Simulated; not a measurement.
# Atomic motion in the optical modes of LuF₃

LuF₃, trigonal, space group P3̄m1 (No. 164), with a = 3.799 Å and c = 4.211 Å. Drawn are three of the zone-centre modes. The arrows give direction and relative size of each atom's displacement. Modes computed with LDA by linear response, at the computed lattice constants.

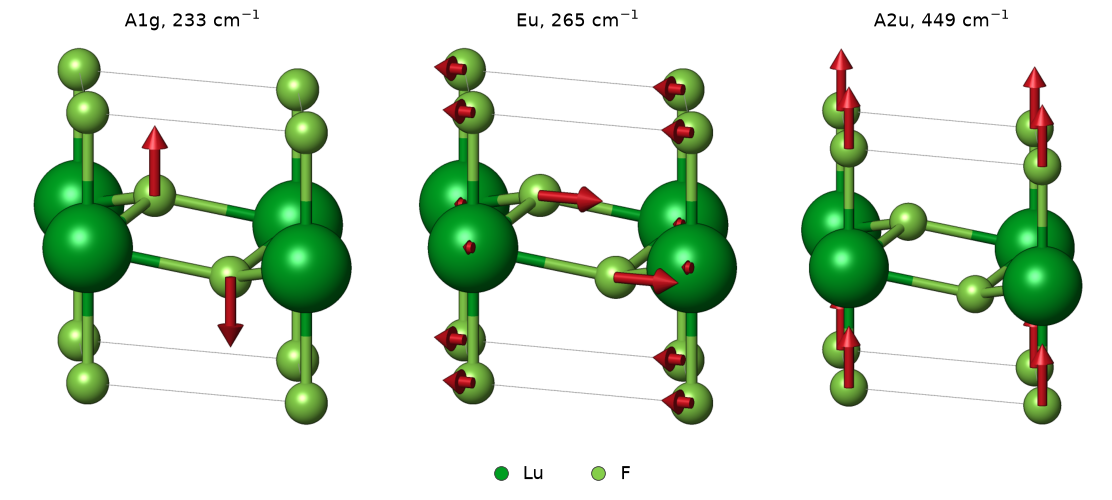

- The A1g mode at 233 cm⁻¹: only F atoms move.
- The Eu mode at 265 cm⁻¹ is twofold, so the motion can also point elsewhere; in it F has 90 % of the kinetic energy.
- The A2u mode at 449 cm⁻¹: F has 94 % of the kinetic energy.

The structure is taken as given: this run doesn't tell whether it is the form that the compound takes at room conditions.

Run time: 75 s on 4 threads of Arm Neoverse V2, shared host (DFPT phonons, LDA, LuF3, 4 atoms, k-mesh 12×12×8, cutoff 420 eV).
